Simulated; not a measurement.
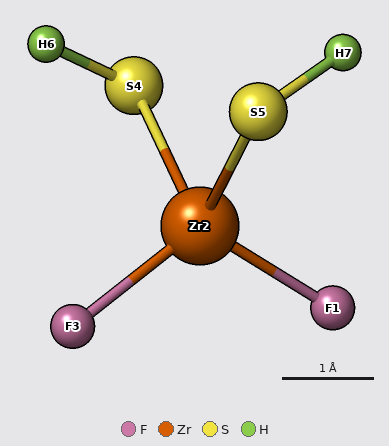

The starting structure (ball-and-stick view, seen at a tilt; atoms are numbered from 1 in the order of the input). Sticks mark near contacts. Bond lengths as drawn: F–Zr 1.89 Å, H–S 1.35 Å and S–Zr 2.44 Å.

**ZrH₂S₂F₂: molecular dynamics (part 1 of 2)**

The run: molecular dynamics of ZrH₂S₂F₂, SMILES [F][Zr]([F])([SH])[SH]. Method and program: RKS revPBE/def2-SVP.

The geometry comes from this level: PBE0-D4/def2-TZVP. Figures and captions count atoms from 1; the log counts them from 0 in places.

**Input file**
```yaml
crystal:
  periodic: [false, false, false]
  atoms:
    - {symbol: F, position_ang: [-0.177712, -2.259004, -0.575021]}
    - {symbol: Zr, position_ang: [0.221277, -0.605949, 0.246299]}
    - {symbol: F, position_ang: [1.254172, -0.731726, 1.822255]}
    - {symbol: S, position_ang: [-1.941348, 0.430092, 0.677766]}
    - {symbol: S, position_ang: [1.498431, 0.842611, -1.239308]}
    - {symbol: H, position_ang: [-1.336152, 1.512361, 1.207421]}
    - {symbol: H, position_ang: [0.542531, 0.743616, -2.185113]}
basis:
  gaussian: {orbitals: def2-SVP}
hamiltonian: {xc: {name: revPBE}}
md: {timestep: 0.5 fs, n_steps: 50, ensemble: nve, temperature: 500, initial_velocities: maxwell_boltzmann, seed: 420}
```

Hardware: 4 threads of Arm Neoverse V2, 23 GiB of memory available, shared host.

Launched with:
```bash
dft run in.yaml --threads 4 --pin off --events-out ev --progress --plain --max-ram 10444MiB
```

**The program's output**
```
Functional definition: revPBE
  name "revPBE"
  cite "Zhang & Yang, Phys. Rev. Lett. 80, 890 (1998) doi:10.1103/PhysRevLett.80.890"
  cite "Perdew, Burke & Ernzerhof, Phys. Rev. Lett. 77, 3865 (1996) doi:10.1103/PhysRevLett.77.3865"
  parameter kappa = 1.245
  parameter beta = 0.06672455060314922
  exchange = pbe_x(kappa = kappa, mu = beta*pi^2/3)
  correlation = pbe_c(beta = beta)
1100 factors; their error is unknown
mean field evaluation 1: about -28404.9563 eV, gradient 4.9e1 eV
mean field evaluation 2: about -28358.7644 eV, gradient 1.8e2 eV
mean field evaluation 4: about -28408.9621 eV, gradient 8.1e0 eV
mean field evaluation 8: about -28409.1376 eV, gradient 2.1e-1 eV
mean field evaluation 16: about -28409.0793 eV, gradient 1.0e-4 eV
mean field -28409.07931698 eV, -1044.0144085336 hartree, gradient 1.7e-5 eV, S^2 0.000000; 0 other end points of the search recorded, 0 dependent functions left out
the calculation of the forces begins
reference -28409.07941567 eV, -1044.0144121604 hartree; 32, 32 occupied and 73, 73 virtual orbitals, 1100 factors
md step     0: t =     0.00 fs  T =   500.0 K  F+E_penalty+E_count = -28409.07931698 eV  E_kin = 0.323150 eV  conserved = -28408.75616699 eV  (29 SCF iters)
these checks for a lower state are left out or cut short: starts, cluster_reference, orbital_swaps, neighbouring_geometries, increment
1100 factors; their error is unknown
mean field -28409.08498296 eV, -1044.0146167543 hartree, gradient 1.3e-5 eV, S^2 0.000000; 0 other end points of the search recorded, 0 dependent functions left out
the calculation of the forces begins
reference -28409.08508157 eV, -1044.0146203783 hartree; 32, 32 occupied and 73, 73 virtual orbitals, 1100 factors
md step     1: t =     0.50 fs  T =   508.7 K  F+E_penalty+E_count = -28409.08498296 eV  E_kin = 0.328743 eV  conserved = -28408.75624024 eV  (31 SCF iters)
[... from here on the SCF iterations and repeated set-up lines of each step are left out, up to the last step ...]
md step     2: t =     1.00 fs  T =   500.2 K  F+E_penalty+E_count = -28409.07945052 eV  E_kin = 0.323296 eV  conserved = -28408.75615464 eV  (31 SCF iters)
md step     3: t =     1.50 fs  T =   476.4 K  F+E_penalty+E_count = -28409.06384668 eV  E_kin = 0.307890 eV  conserved = -28408.75595716 eV  (31 SCF iters)
md step     4: t =     2.00 fs  T =   441.6 K  F+E_penalty+E_count = -28409.04111693 eV  E_kin = 0.285412 eV  conserved = -28408.75570499 eV  (31 SCF iters)
md step     5: t =     2.50 fs  T =   401.8 K  F+E_penalty+E_count = -28409.01514577 eV  E_kin = 0.259696 eV  conserved = -28408.75544950 eV  (31 SCF iters)
md step     6: t =     3.00 fs  T =   363.2 K  F+E_penalty+E_count = -28408.98993919 eV  E_kin = 0.234710 eV  conserved = -28408.75522958 eV  (31 SCF iters)
md step     7: t =     3.50 fs  T =   331.0 K  F+E_penalty+E_count = -28408.96898612 eV  E_kin = 0.213915 eV  conserved = -28408.75507111 eV  (32 SCF iters)
md step     8: t =     4.00 fs  T =   309.2 K  F+E_penalty+E_count = -28408.95481963 eV  E_kin = 0.199830 eV  conserved = -28408.75498964 eV  (31 SCF iters)
md step     9: t =     4.50 fs  T =   299.8 K  F+E_penalty+E_count = -28408.94874937 eV  E_kin = 0.193757 eV  conserved = -28408.75499233 eV  (31 SCF iters)
md step    10: t =     5.00 fs  T =   302.7 K  F+E_penalty+E_count = -28408.95073386 eV  E_kin = 0.195654 eV  conserved = -28408.75507999 eV  (31 SCF iters)
md step    11: t =     5.50 fs  T =   315.8 K  F+E_penalty+E_count = -28408.95937309 eV  E_kin = 0.204127 eV  conserved = -28408.75524599 eV  (31 SCF iters)
md step    12: t =     6.00 fs  T =   335.1 K  F+E_penalty+E_count = -28408.97203268 eV  E_kin = 0.216559 eV  conserved = -28408.75547337 eV  (31 SCF iters)
md step    13: t =     6.50 fs  T =   355.0 K  F+E_penalty+E_count = -28408.98513805 eV  E_kin = 0.229406 eV  conserved = -28408.75573247 eV  (31 SCF iters)
md step    14: t =     7.00 fs  T =   369.3 K  F+E_penalty+E_count = -28408.99468337 eV  E_kin = 0.238707 eV  conserved = -28408.75597644 eV  (31 SCF iters)
md step    15: t =     7.50 fs  T =   372.7 K  F+E_penalty+E_count = -28408.99699038 eV  E_kin = 0.240846 eV  conserved = -28408.75614429 eV  (31 SCF iters)
md step    16: t =     8.00 fs  T =   361.3 K  F+E_penalty+E_count = -28408.98966498 eV  E_kin = 0.233493 eV  conserved = -28408.75617213 eV  (31 SCF iters)
md step    17: t =     8.50 fs  T =   335.1 K  F+E_penalty+E_count = -28408.97256142 eV  E_kin = 0.216544 eV  conserved = -28408.75601697 eV  (31 SCF iters)
md step    18: t =     9.00 fs  T =   298.2 K  F+E_penalty+E_count = -28408.94838520 eV  E_kin = 0.192698 eV  conserved = -28408.75568735 eV  (30 SCF iters)
md step    19: t =     9.50 fs  T =   258.7 K  F+E_penalty+E_count = -28408.92248092 eV  E_kin = 0.167216 eV  conserved = -28408.75526471 eV  (31 SCF iters)
md step    20: t =    10.00 fs  T =   226.9 K  F+E_penalty+E_count = -28408.90152269 eV  E_kin = 0.146632 eV  conserved = -28408.75489065 eV  (31 SCF iters)
md step    21: t =    10.50 fs  T =   211.4 K  F+E_penalty+E_count = -28408.89133920 eV  E_kin = 0.136629 eV  conserved = -28408.75470984 eV  (31 SCF iters)
md step    22: t =    11.00 fs  T =   216.5 K  F+E_penalty+E_count = -28408.89472990 eV  E_kin = 0.139934 eV  conserved = -28408.75479616 eV  (31 SCF iters)
md step    23: t =    11.50 fs  T =   240.2 K  F+E_penalty+E_count = -28408.91035742 eV  E_kin = 0.155246 eV  conserved = -28408.75511165 eV  (31 SCF iters)
md step    24: t =    12.00 fs  T =   275.1 K  F+E_penalty+E_count = -28408.93331100 eV  E_kin = 0.177781 eV  conserved = -28408.75552952 eV  (32 SCF iters)
md step    25: t =    12.50 fs  T =   311.2 K  F+E_penalty+E_count = -28408.95700830 eV  E_kin = 0.201105 eV  conserved = -28408.75590350 eV  (31 SCF iters)
md step    26: t =    13.00 fs  T =   339.3 K  F+E_penalty+E_count = -28408.97543730 eV  E_kin = 0.219308 eV  conserved = -28408.75612972 eV  (31 SCF iters)
md step    27: t =    13.50 fs  T =   353.7 K  F+E_penalty+E_count = -28408.98478866 eV  E_kin = 0.228613 eV  conserved = -28408.75617531 eV  (31 SCF iters)
md step    28: t =    14.00 fs  T =   352.8 K  F+E_penalty+E_count = -28408.98404769 eV  E_kin = 0.227984 eV  conserved = -28408.75606399 eV  (30 SCF iters)
md step    29: t =    14.50 fs  T =   338.6 K  F+E_penalty+E_count = -28408.97468849 eV  E_kin = 0.218837 eV  conserved = -28408.75585117 eV  (31 SCF iters)
md step    30: t =    15.00 fs  T =   316.0 K  F+E_penalty+E_count = -28408.95985729 eV  E_kin = 0.204260 eV  conserved = -28408.75559741 eV  (31 SCF iters)
md step    31: t =    15.50 fs  T =   291.0 K  F+E_penalty+E_count = -28408.94343446 eV  E_kin = 0.188081 eV  conserved = -28408.75535389 eV  (32 SCF iters)
md step    32: t =    16.00 fs  T =   269.3 K  F+E_penalty+E_count = -28408.92921346 eV  E_kin = 0.174056 eV  conserved = -28408.75515744 eV  (32 SCF iters)
md step    33: t =    16.50 fs  T =   255.7 K  F+E_penalty+E_count = -28408.92029087 eV  E_kin = 0.165260 eV  conserved = -28408.75503121 eV  (32 SCF iters)
md step    34: t =    17.00 fs  T =   253.3 K  F+E_penalty+E_count = -28408.91866942 eV  E_kin = 0.163681 eV  conserved = -28408.75498795 eV  (32 SCF iters)
md step    35: t =    17.50 fs  T =   263.0 K  F+E_penalty+E_count = -28408.92503604 eV  E_kin = 0.170004 eV  conserved = -28408.75503186 eV  (32 SCF iters)
md step    36: t =    18.00 fs  T =   284.0 K  F+E_penalty+E_count = -28408.93868275 eV  E_kin = 0.183522 eV  conserved = -28408.75516061 eV  (32 SCF iters)
md step    37: t =    18.50 fs  T =   312.8 K  F+E_penalty+E_count = -28408.95755389 eV  E_kin = 0.202190 eV  conserved = -28408.75536343 eV  (32 SCF iters)
md step    38: t =    19.00 fs  T =   344.8 K  F+E_penalty+E_count = -28408.97843987 eV  E_kin = 0.222822 eV  conserved = -28408.75561830 eV  (30 SCF iters)
md step    39: t =    19.50 fs  T =   373.6 K  F+E_penalty+E_count = -28408.99735777 eV  E_kin = 0.241469 eV  conserved = -28408.75588830 eV  (31 SCF iters)
md step    40: t =    20.00 fs  T =   393.1 K  F+E_penalty+E_count = -28409.01016503 eV  E_kin = 0.254045 eV  conserved = -28408.75612026 eV  (31 SCF iters)
md step    41: t =    20.50 fs  T =   397.9 K  F+E_penalty+E_count = -28409.01341313 eV  E_kin = 0.257164 eV  conserved = -28408.75624961 eV  (31 SCF iters)
md step    42: t =    21.00 fs  T =   385.5 K  F+E_penalty+E_count = -28409.00534692 eV  E_kin = 0.249130 eV  conserved = -28408.75621655 eV  (31 SCF iters)
md step    43: t =    21.50 fs  T =   357.1 K  F+E_penalty+E_count = -28408.98679072 eV  E_kin = 0.230797 eV  conserved = -28408.75599328 eV  (31 SCF iters)
md step    44: t =    22.00 fs  T =   318.6 K  F+E_penalty+E_count = -28408.96150267 eV  E_kin = 0.205888 eV  conserved = -28408.75561424 eV  (31 SCF iters)
md step    45: t =    22.50 fs  T =   279.1 K  F+E_penalty+E_count = -28408.93556626 eV  E_kin = 0.180379 eV  conserved = -28408.75518730 eV  (32 SCF iters)
md step    46: t =    23.00 fs  T =   248.8 K  F+E_penalty+E_count = -28408.91569065 eV  E_kin = 0.160826 eV  conserved = -28408.75486467 eV  (32 SCF iters)
md step    47: t =    23.50 fs  T =   235.4 K  F+E_penalty+E_count = -28408.90689074 eV  E_kin = 0.152117 eV  conserved = -28408.75477411 eV  (32 SCF iters)
md step    48: t =    24.00 fs  T =   240.8 K  F+E_penalty+E_count = -28408.91056651 eV  E_kin = 0.155616 eV  conserved = -28408.75495057 eV  (32 SCF iters)
md step    49: t =    24.50 fs  T =   261.0 K  F+E_penalty+E_count = -28408.92397973 eV  E_kin = 0.168663 eV  conserved = -28408.75531710 eV  (32 SCF iters)
these checks for a lower state are left out or cut short: starts, cluster_reference, orbital_swaps, neighbouring_geometries, increment
1100 factors; their error is unknown
mean field -28408.94140412 eV, -1044.0093403294 hartree, gradient 1.4e-5 eV, S^2 0.000000; 0 other end points of the search recorded, 0 dependent functions left out
the calculation of the forces begins
reference -28408.94150214 eV, -1044.0093439314 hartree; 32, 32 occupied and 73, 73 virtual orbitals, 1100 factors
1100 factors; their error is unknown
mean field evaluation 416: about -28408.7376 eV, gradient 1.1e1 eV
mean field -28408.94140412 eV, -1044.0093403294 hartree, gradient 1.4e-5 eV, S^2 0.000000; 1 other end points of the search recorded, 0 dependent functions left out
the calculation of the forces begins
reference -28408.94150214 eV, -1044.0093439314 hartree; 32, 32 occupied and 73, 73 virtual orbitals, 1100 factors
md step    50: t =    25.00 fs  T =   287.3 K  F+E_penalty+E_count = -28408.94140412 eV  E_kin = 0.185674 eV  conserved = -28408.75572966 eV  (30 SCF iters)
```

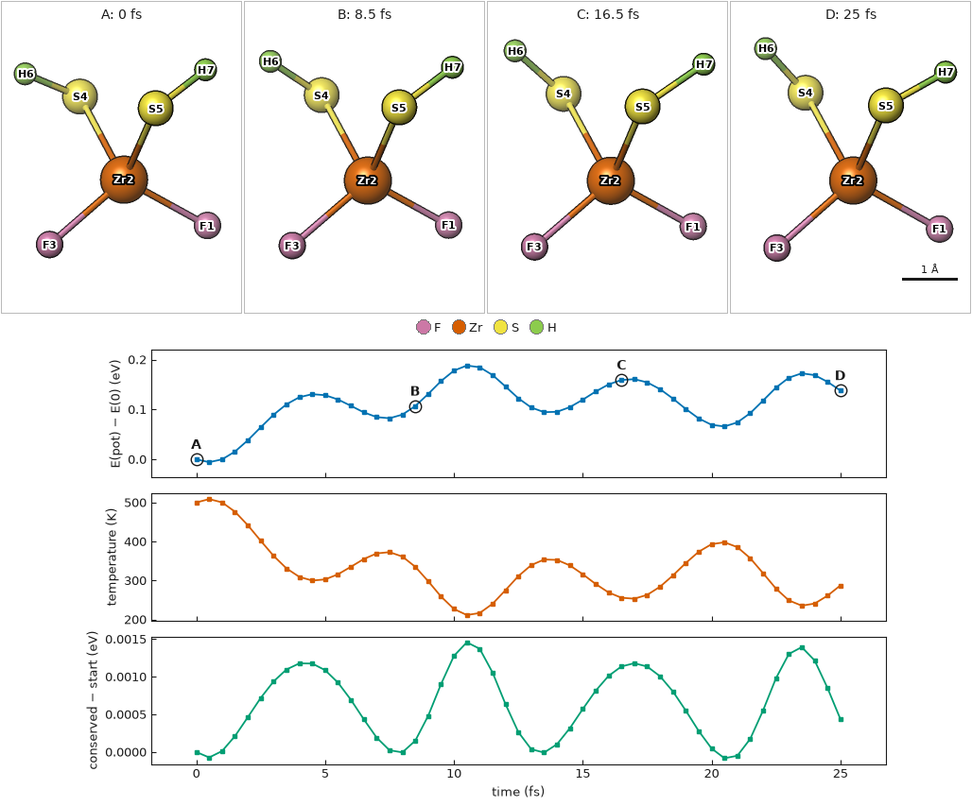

Frames of the molecular dynamics (ball-and-stick, seen at a tilt) above the curves, on which the letters mark them. The trajectory kept here has 51 frames over 25 fs. The temperature starts at 500 K, ranges from 211 to 509 K and averages 310 K over the second half. The potential energy ends 0.138 eV above its first value. The conserved quantity stays within 0.0015 eV. After an unweighted best fit of the last frame on the first, the root-mean-square displacement is 0.19 Å.

Cost: the run behind this (7 atoms in its input) took 52 s of wall time on 4 threads of Arm Neoverse V2. The machine was shared with other jobs. The program was a development build.
